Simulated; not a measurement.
**Run report: Si2HCl2F3, molecular dynamics**

Si2HCl2F3, SMILES F[Si](F)(F)[SiH](Cl)Cl, computed with RKS BLYP/def2-SVP.

The geometry comes from this level: PBE0-D4/def2-TZVP. Figures and captions count atoms from 1; the log counts them from 0 in places.

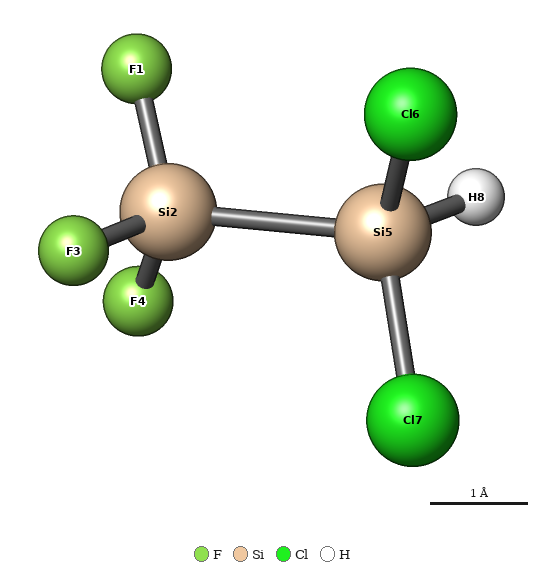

Figure 1. The structure as given in the input (ball-and-stick view, seen at a tilt; atoms are numbered from 1 in the order of the input).

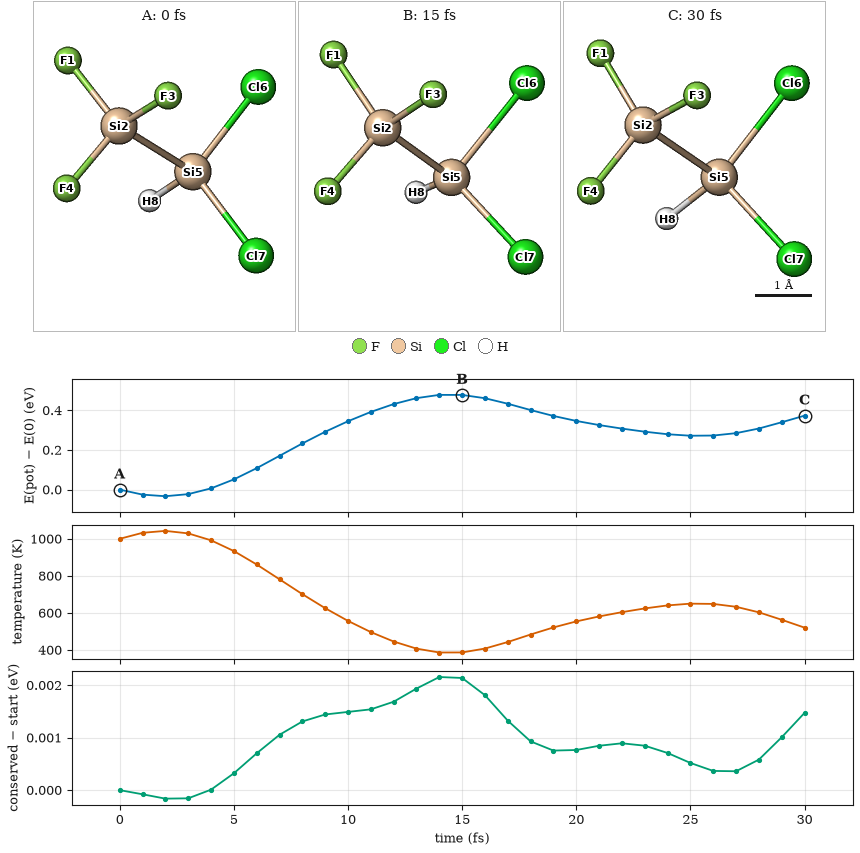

Figure 2. Frames of the molecular dynamics (ball-and-stick, seen at a tilt) above the curves, on which the letters mark them. The trajectory kept here has 31 frames over 30 fs. The temperature starts at 1000 K, ranges from 386 to 1043 K and averages 554 K over the second half. The potential energy ends 0.373 eV above its first value. The conserved quantity stays within 0.0023 eV. After an unweighted best fit of the last frame on the first, the root-mean-square displacement is 0.18 Å, and H8 has moved furthest (0.32 Å).

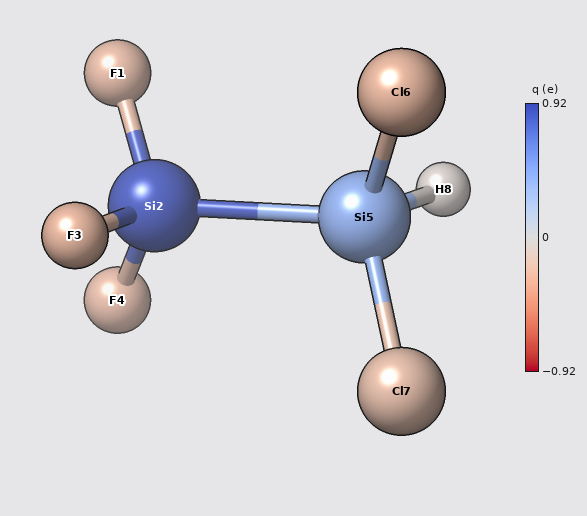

Figure 3. Mulliken charges, as the colour of each atom (ball-and-stick view, seen at a tilt; atoms are numbered from 1 in the order of the input). By element: F −0.28 to −0.25, Si +0.41 to +0.88, Cl −0.23 to −0.21 and H −0.04 e.

The input that produced these results follows, with the program's output.

## Input
```yaml
crystal:
  periodic: [false, false, false]
  atoms:
    - {symbol: F, position_ang: [0.671874, -1.093906, 1.925900]}
    - {symbol: Si, position_ang: [0.859506, -0.726712, 0.402624]}
    - {symbol: F, position_ang: [2.234477, 0.029156, 0.253046]}
    - {symbol: F, position_ang: [0.960268, -2.079427, -0.403838]}
    - {symbol: Si, position_ang: [-0.908657, 0.586037, -0.371590]}
    - {symbol: Cl, position_ang: [-0.937225, 2.304468, 0.728180]}
    - {symbol: Cl, position_ang: [-0.563625, 0.998463, -2.339882]}
    - {symbol: H, position_ang: [-2.224417, -0.075180, -0.250341]}
basis:
  gaussian: {orbitals: def2-SVP}
hamiltonian: {xc: {name: BLYP}}
md: {timestep: 1 fs, n_steps: 30, ensemble: nve, temperature: 1000, initial_velocities: maxwell_boltzmann, seed: 791}
```

Run as:
```bash
dft run in.yaml --threads 2 --pin off --events-out ev --progress --plain --max-ram 32768MiB --backend cpu
```

## Log
```
Functional definition: BLYP
  name "BLYP"
  cite "Becke, Phys. Rev. A 38, 3098 (1988) doi:10.1103/PhysRevA.38.3098"
  cite "Lee, Yang & Parr, Phys. Rev. B 37, 785 (1988) doi:10.1103/PhysRevB.37.785"
  parameter beta = 0.0042
  parameter a = 0.04918
  parameter b = 0.132
  parameter c = 0.2533
  parameter d = 0.349
  exchange = b88_x(beta = beta)
  correlation = lyp_c(a = a, b = b, c = c, d = d)
1284 factors; their error is unknown
mean field evaluation 1: about -48949.7086 eV, gradient 5.6e1 eV
mean field evaluation 2: about -48935.7510 eV, gradient 1.1e2 eV
mean field evaluation 4: about -48954.4678 eV, gradient 2.1e0 eV
mean field evaluation 8: about -48954.4812 eV, gradient 3.9e-2 eV
mean field evaluation 16: about -48954.3718 eV, gradient 4.6e-5 eV
mean field -48954.37182689 eV, -1799.0399821732 hartree, gradient 4.6e-5 eV, S^2 0.000000; 0 other end points of the search recorded, 0 dependent functions left out
the calculation of the forces begins
reference -48954.37216272 eV, -1799.0399945146 hartree; 45, 45 occupied and 74, 74 virtual orbitals, 1284 factors
md step     0: t =     0.00 fs  T =  1000.0 K  F+E_penalty+E_count = -48954.37182689 eV  E_kin = 0.775560 eV  conserved = -48953.59626690 eV  (26 SCF iters)
these checks for a lower state are left out or cut short: starts, cluster_reference, orbital_swaps, neighbouring_geometries, increment
1284 factors; their error is unknown
mean field -48954.39707970 eV, -1799.0409101967 hartree, gradient 8.5e-6 eV, S^2 0.000000; 0 other end points of the search recorded, 0 dependent functions left out
the calculation of the forces begins
reference -48954.39741545 eV, -1799.0409225356 hartree; 45, 45 occupied and 74, 74 virtual orbitals, 1284 factors
md step     1: t =     1.00 fs  T =  1032.5 K  F+E_penalty+E_count = -48954.39707970 eV  E_kin = 0.800734 eV  conserved = -48953.59634591 eV  (30 SCF iters)
[... from here on the SCF iterations and repeated set-up lines of each step are left out, up to the last step ...]
md step     2: t =     2.00 fs  T =  1042.8 K  F+E_penalty+E_count = -48954.40518274 eV  E_kin = 0.808754 eV  conserved = -48953.59642862 eV  (30 SCF iters)
md step     3: t =     3.00 fs  T =  1029.3 K  F+E_penalty+E_count = -48954.39467020 eV  E_kin = 0.798247 eV  conserved = -48953.59642322 eV  (30 SCF iters)
md step     4: t =     4.00 fs  T =   991.9 K  F+E_penalty+E_count = -48954.36554841 eV  E_kin = 0.769290 eV  conserved = -48953.59625825 eV  (30 SCF iters)
md step     5: t =     5.00 fs  T =   934.0 K  F+E_penalty+E_count = -48954.32028983 eV  E_kin = 0.724344 eV  conserved = -48953.59594616 eV  (30 SCF iters)
md step     6: t =     6.00 fs  T =   861.4 K  F+E_penalty+E_count = -48954.26363322 eV  E_kin = 0.668068 eV  conserved = -48953.59556527 eV  (30 SCF iters)
md step     7: t =     7.00 fs  T =   781.6 K  F+E_penalty+E_count = -48954.20137432 eV  E_kin = 0.606162 eV  conserved = -48953.59521227 eV  (30 SCF iters)
md step     8: t =     8.00 fs  T =   701.3 K  F+E_penalty+E_count = -48954.13887900 eV  E_kin = 0.543921 eV  conserved = -48953.59495827 eV  (30 SCF iters)
md step     9: t =     9.00 fs  T =   625.6 K  F+E_penalty+E_count = -48954.07998996 eV  E_kin = 0.485165 eV  conserved = -48953.59482511 eV  (30 SCF iters)
md step    10: t =    10.00 fs  T =   556.9 K  F+E_penalty+E_count = -48954.02670962 eV  E_kin = 0.431933 eV  conserved = -48953.59477639 eV  (31 SCF iters)
md step    11: t =    11.00 fs  T =   496.5 K  F+E_penalty+E_count = -48953.97980954 eV  E_kin = 0.385083 eV  conserved = -48953.59472701 eV  (31 SCF iters)
md step    12: t =    12.00 fs  T =   445.6 K  F+E_penalty+E_count = -48953.94018703 eV  E_kin = 0.345605 eV  conserved = -48953.59458202 eV  (31 SCF iters)
md step    13: t =    13.00 fs  T =   407.3 K  F+E_penalty+E_count = -48953.91021918 eV  E_kin = 0.315888 eV  conserved = -48953.59433104 eV  (31 SCF iters)
md step    14: t =    14.00 fs  T =   386.4 K  F+E_penalty+E_count = -48953.89376989 eV  E_kin = 0.299658 eV  conserved = -48953.59411147 eV  (31 SCF iters)
md step    15: t =    15.00 fs  T =   386.7 K  F+E_penalty+E_count = -48953.89405516 eV  E_kin = 0.299926 eV  conserved = -48953.59412927 eV  (31 SCF iters)
md step    16: t =    16.00 fs  T =   407.7 K  F+E_penalty+E_count = -48953.91064955 eV  E_kin = 0.316191 eV  conserved = -48953.59445832 eV  (30 SCF iters)
md step    17: t =    17.00 fs  T =   443.0 K  F+E_penalty+E_count = -48953.93850917 eV  E_kin = 0.343567 eV  conserved = -48953.59494259 eV  (30 SCF iters)
md step    18: t =    18.00 fs  T =   483.5 K  F+E_penalty+E_count = -48953.97031398 eV  E_kin = 0.374976 eV  conserved = -48953.59533767 eV  (30 SCF iters)
md step    19: t =    19.00 fs  T =   521.7 K  F+E_penalty+E_count = -48954.00009922 eV  E_kin = 0.404586 eV  conserved = -48953.59551323 eV  (30 SCF iters)
md step    20: t =    20.00 fs  T =   554.1 K  F+E_penalty+E_count = -48954.02525456 eV  E_kin = 0.429752 eV  conserved = -48953.59550236 eV  (30 SCF iters)
md step    21: t =    21.00 fs  T =   581.1 K  F+E_penalty+E_count = -48954.04606120 eV  E_kin = 0.450641 eV  conserved = -48953.59542052 eV  (30 SCF iters)
md step    22: t =    22.00 fs  T =   604.1 K  F+E_penalty+E_count = -48954.06391039 eV  E_kin = 0.468536 eV  conserved = -48953.59537389 eV  (30 SCF iters)
md step    23: t =    23.00 fs  T =   624.3 K  F+E_penalty+E_count = -48954.07959665 eV  E_kin = 0.484177 eV  conserved = -48953.59541955 eV  (30 SCF iters)
md step    24: t =    24.00 fs  T =   640.6 K  F+E_penalty+E_count = -48954.09237302 eV  E_kin = 0.496814 eV  conserved = -48953.59555904 eV  (30 SCF iters)
md step    25: t =    25.00 fs  T =   650.0 K  F+E_penalty+E_count = -48954.09989387 eV  E_kin = 0.504145 eV  conserved = -48953.59574871 eV  (30 SCF iters)
md step    26: t =    26.00 fs  T =   648.6 K  F+E_penalty+E_count = -48954.09895377 eV  E_kin = 0.503053 eV  conserved = -48953.59590118 eV  (30 SCF iters)
md step    27: t =    27.00 fs  T =   633.1 K  F+E_penalty+E_count = -48954.08691643 eV  E_kin = 0.491009 eV  conserved = -48953.59590696 eV  (30 SCF iters)
md step    28: t =    28.00 fs  T =   603.2 K  F+E_penalty+E_count = -48954.06346958 eV  E_kin = 0.467785 eV  conserved = -48953.59568465 eV  (30 SCF iters)
md step    29: t =    29.00 fs  T =   563.0 K  F+E_penalty+E_count = -48954.03187246 eV  E_kin = 0.436613 eV  conserved = -48953.59525932 eV  (29 SCF iters)
these checks for a lower state are left out or cut short: starts, cluster_reference, orbital_swaps, neighbouring_geometries, increment
1284 factors; their error is unknown
mean field -48953.99854271 eV, -1799.0262642325 hartree, gradient 1.0e-5 eV, S^2 0.000000; 0 other end points of the search recorded, 0 dependent functions left out
the calculation of the forces begins
reference -48953.99888755 eV, -1799.0262769052 hartree; 45, 45 occupied and 74, 74 virtual orbitals, 1284 factors
1284 factors; their error is unknown
mean field evaluation 256: about -48954.1050 eV, gradient 2.5e-1 eV
mean field -48953.99854271 eV, -1799.0262642325 hartree, gradient 1.0e-5 eV, S^2 0.000000; 1 other end points of the search recorded, 0 dependent functions left out
the calculation of the forces begins
reference -48953.99888755 eV, -1799.0262769052 hartree; 45, 45 occupied and 74, 74 virtual orbitals, 1284 factors
md step    30: t =    30.00 fs  T =   520.6 K  F+E_penalty+E_count = -48953.99854271 eV  E_kin = 0.403749 eV  conserved = -48953.59479388 eV  (28 SCF iters)
Total energy: -48953.99888755 eV, -1799.0262769052 hartree
Atom 0 at     0.698879    -1.005052     2.039898 Å, force     0.039311    -0.563726     0.159600 eV/Å
Atom 1 at     0.916946    -0.836526     0.446593 Å, force    -2.176309     0.756333    -0.645603 eV/Å
Atom 2 at     2.238394     0.009384     0.267022 Å, force     1.578284     0.564148    -0.218036 eV/Å
Atom 3 at     1.007131    -2.213275    -0.413560 Å, force     0.136772    -0.087280     0.431886 eV/Å
Atom 4 at    -0.949849     0.491969    -0.428811 Å, force     1.684399     1.152424     0.245962 eV/Å
Atom 5 at    -0.950910     2.396579     0.778791 Å, force    -0.339561    -1.762028    -0.868402 eV/Å
Atom 6 at    -0.608921     1.113359    -2.435689 Å, force    -0.063382    -0.240740     0.602931 eV/Å
Atom 7 at    -2.068883    -0.454058    -0.520391 Å, force    -0.859515     0.180870     0.291662 eV/Å
Dipole moment:    -0.209162    -0.245197    -0.001334 e Å
```

## Trajectory as extended XYZ (Å, eV, eV/Å), 12 of the 31 frames kept, from step=0 to step=30
```
8
Properties=species:S:1:pos:R:3:forces:R:3 step=0 time_fs=0.0 energy=-48954.37183 temperature=1000.0
F     0.6719   -1.0939    1.9259   -0.2396  -0.4180   1.7959
Si    0.8595   -0.7267    0.4026   -1.3333   0.9258  -0.5568
F     2.2345    0.0292    0.2530    1.6242   0.9215  -0.1888
F     0.9603   -2.0794   -0.4038    0.1021  -1.5864  -0.9650
Si   -0.9087    0.5860   -0.3716   -0.0031  -0.6625   0.2817
Cl   -0.9372    2.3045    0.7282   -0.0352   0.7984   0.5336
Cl   -0.5636    0.9985   -2.3399    0.1437   0.1738  -0.9341
H    -2.2244   -0.0752   -0.2503   -0.2587  -0.1527   0.0334
8
Properties=species:S:1:pos:R:3:forces:R:3 step=3 time_fs=3.0 energy=-48954.39467 temperature=1029.3
F     0.6804   -1.0826    1.9408   -0.2911  -0.3071   1.2794
Si    0.8417   -0.7316    0.3998    0.0274   0.6280  -0.2020
F     2.2431    0.0281    0.2575    0.7019   0.5151  -0.1660
F     0.9681   -2.0927   -0.4068    0.0293  -1.2490  -0.7316
Si   -0.8940    0.5445   -0.3923   -0.8629   0.8075   1.0285
Cl   -0.9415    2.3268    0.7399    0.1795  -0.1512  -0.0424
Cl   -0.5690    1.0120   -2.3441    0.1390   0.0612  -0.9635
H    -2.2696    0.0112   -0.1633    0.0769  -0.3045  -0.2024
8
Properties=species:S:1:pos:R:3:forces:R:3 step=5 time_fs=5.0 energy=-48954.32029 temperature=934.0
F     0.6853   -1.0759    1.9541   -0.3118  -0.2069   0.7800
Si    0.8296   -0.7336    0.3974    0.9784   0.2493   0.1266
F     2.2510    0.0289    0.2600    0.0786   0.2350  -0.1514
F     0.9733   -2.1048   -0.4107   -0.0392  -0.8696  -0.4896
Si   -0.8855    0.5180   -0.4045   -1.5600   1.5632   1.3341
Cl   -0.9441    2.3417    0.7477    0.2942  -0.6120  -0.3116
Cl   -0.5724    1.0210   -2.3483    0.1316  -0.0146  -0.9191
H    -2.2982    0.0548   -0.1137    0.4282  -0.3444  -0.3691
8
Properties=species:S:1:pos:R:3:forces:R:3 step=8 time_fs=8.0 energy=-48954.13888 temperature=701.3
F     0.6915   -1.0665    1.9767   -0.3318  -0.0660  -0.0115
Si    0.8143   -0.7363    0.3944    2.2179  -0.4180   0.6308
F     2.2627    0.0307    0.2632   -0.6879  -0.1155  -0.1383
F     0.9811   -2.1260   -0.4182   -0.1536  -0.2207  -0.0835
Si   -0.8770    0.4825   -0.4193   -2.1290   2.5084   1.4474
Cl   -0.9473    2.3626    0.7587    0.3973  -1.1033  -0.5807
Cl   -0.5772    1.0346   -2.3563    0.1130  -0.1289  -0.7617
H    -2.3090    0.0946   -0.0669    0.5742  -0.4561  -0.5026
8
Properties=species:S:1:pos:R:3:forces:R:3 step=11 time_fs=11.0 energy=-48953.97981 temperature=496.5
F     0.6962   -1.0575    1.9993   -0.3366   0.0248  -0.6746
Si    0.8058   -0.7403    0.3933    3.0083  -0.9772   0.9996
F     2.2713    0.0321    0.2658   -1.1570  -0.3463  -0.1340
F     0.9881   -2.1483   -0.4261   -0.2509   0.3639   0.2877
Si   -0.8748    0.4546   -0.4298   -1.8343   3.2230   1.2056
Cl   -0.9497    2.3808    0.7684    0.4137  -1.4381  -0.7454
Cl   -0.5817    1.0479   -2.3662    0.0839  -0.2398  -0.5269
H    -2.2747    0.0948   -0.0619    0.0727  -0.6103  -0.4121
8
Properties=species:S:1:pos:R:3:forces:R:3 step=14 time_fs=14.0 energy=-48953.89377 temperature=386.4
F     0.6994   -1.0483    2.0189   -0.3174   0.0488  -1.1071
Si    0.8065   -0.7472    0.3953    3.2071  -1.2698   1.1360
F     2.2748    0.0319    0.2677   -1.2992  -0.4520  -0.1329
F     0.9940   -2.1689   -0.4328   -0.3036   0.7803   0.5717
Si   -0.8782    0.4367   -0.4365   -1.1258   3.6121   0.8902
Cl   -0.9510    2.3956    0.7762    0.3557  -1.6942  -0.8623
Cl   -0.5861    1.0606   -2.3774    0.0494  -0.3312  -0.2677
H    -2.2354    0.0428   -0.0917   -0.5662  -0.6940  -0.2279
8
Properties=species:S:1:pos:R:3:forces:R:3 step=16 time_fs=16.0 energy=-48953.91065 temperature=407.7
F     0.7007   -1.0421    2.0293   -0.2885   0.0282  -1.2553
Si    0.8124   -0.7539    0.3985    2.9950  -1.2997   1.0910
F     2.2739    0.0307    0.2687   -1.2136  -0.4536  -0.1328
F     0.9972   -2.1808   -0.4358   -0.3079   0.9475   0.7046
Si   -0.8826    0.4309   -0.4394   -1.0151   3.5486   0.8318
Cl   -0.9514    2.4031    0.7802    0.2869  -1.8348  -0.9266
Cl   -0.5889    1.0686   -2.3852    0.0276  -0.3714  -0.1051
H    -2.2322   -0.0244   -0.1236   -0.4844  -0.5647  -0.2076
8
Properties=species:S:1:pos:R:3:forces:R:3 step=19 time_fs=19.0 energy=-48954.00010 temperature=521.7
F     0.7016   -1.0328    2.0401   -0.2231  -0.0503  -1.2743
Si    0.8287   -0.7673    0.4061    2.2068  -1.1325   0.8491
F     2.2681    0.0272    0.2696   -0.8293  -0.3514  -0.1368
F     1.0008   -2.1950   -0.4377   -0.2676   1.0325   0.8195
Si   -0.8919    0.4311   -0.4416   -1.3245   2.9164   0.8895
Cl   -0.9514    2.4107    0.7844    0.1579  -1.9827  -0.9958
Cl   -0.5931    1.0799   -2.3972   -0.0016  -0.3959   0.1082
H    -2.2548   -0.1613   -0.1871    0.2813  -0.0362  -0.2594
8
Properties=species:S:1:pos:R:3:forces:R:3 step=22 time_fs=22.0 energy=-48954.06391 temperature=604.1
F     0.7014   -1.0236    2.0451   -0.1412  -0.1739  -1.0694
Si    0.8518   -0.7842    0.4163    0.9949  -0.7770   0.4600
F     2.2585    0.0221    0.2700   -0.1865  -0.1287  -0.1524
F     1.0032   -2.2045   -0.4358   -0.1787   0.9264   0.8351
Si   -0.9051    0.4403   -0.4410   -1.1881   2.0783   0.8308
Cl   -0.9511    2.4134    0.7861    0.0152  -2.0377  -1.0210
Cl   -0.5973    1.0902   -2.4089   -0.0293  -0.3843   0.2864
H    -2.2557   -0.3013   -0.2720    0.7137   0.4969  -0.1695
8
Properties=species:S:1:pos:R:3:forces:R:3 step=25 time_fs=25.0 energy=-48954.09989 temperature=650.0
F     0.7006   -1.0153    2.0453   -0.0587  -0.3247  -0.6808
Si    0.8779   -0.8034    0.4278   -0.3851  -0.2925   0.0127
F     2.2481    0.0164    0.2696    0.5915   0.1744  -0.1813
F     1.0048   -2.2099   -0.4302   -0.0599   0.6459   0.7530
Si   -0.9219    0.4559   -0.4379   -0.3124   1.4732   0.6272
Cl   -0.9507    2.4111    0.7854   -0.1303  -2.0039  -1.0012
Cl   -0.6015    1.0995   -2.4198   -0.0540  -0.3454   0.4332
H    -2.2000   -0.4008   -0.3706    0.4089   0.6729   0.0372
8
Properties=species:S:1:pos:R:3:forces:R:3 step=27 time_fs=27.0 energy=-48954.08692 temperature=633.1
F     0.6999   -1.0105    2.0436   -0.0115  -0.4279  -0.3540
Si    0.8949   -0.8168    0.4357   -1.2367   0.0913  -0.2751
F     2.2425    0.0130    0.2689    1.0802   0.3732  -0.2023
F     1.0057   -2.2117   -0.4245    0.0236   0.3799   0.6476
Si   -0.9338    0.4690   -0.4347    0.5449   1.2961   0.4645
Cl   -0.9506    2.4069    0.7835   -0.2233  -1.9360  -0.9635
Cl   -0.6044    1.1053   -2.4266   -0.0643  -0.3075   0.5128
H    -2.1416   -0.4360   -0.4358   -0.1131   0.5310   0.1701
8
Properties=species:S:1:pos:R:3:forces:R:3 step=30 time_fs=30.0 energy=-48953.99854 temperature=520.6
F     0.6989   -1.0051    2.0399    0.0393  -0.5637   0.1596
Si    0.9169   -0.8365    0.4466   -2.1763   0.7563  -0.6456
F     2.2384    0.0094    0.2670    1.5783   0.5641  -0.2180
F     1.0071   -2.2133   -0.4136    0.1368  -0.0873   0.4319
Si   -0.9498    0.4920   -0.4288    1.6844   1.1524   0.2460
Cl   -0.9509    2.3966    0.7788   -0.3396  -1.7620  -0.8684
Cl   -0.6089    1.1134   -2.4357   -0.0634  -0.2407   0.6029
H    -2.0689   -0.4541   -0.5204   -0.8595   0.1809   0.2917
```

## Key numbers

| quantity | value |
| --- | --- |
| outcome | finished |
| mean temperature over the second half | 554 K |
| trajectory | 30 steps, 30 fs |
| ensemble | nve |
| temperature in the input | 1000 K |
| time step | 1 fs |
| potential energy (last step) | −48953.9989 eV |
| SCF solution under orbital rotations (last step) | stable |
| largest force (length of the vector) (last step) | 2.393 eV/Å |
| dipole moment (last step) | 1.55 D |
| hardware | 2 CPU threads, shared host |
| wall time | 60 s (CPU time 1.8 min) |
| peak memory | 0.58 GiB |

So short a trajectory is not equilibrated.

Hardware: 2 threads of AMD EPYC 7R13. The machine was shared with other jobs. The program was a development build.
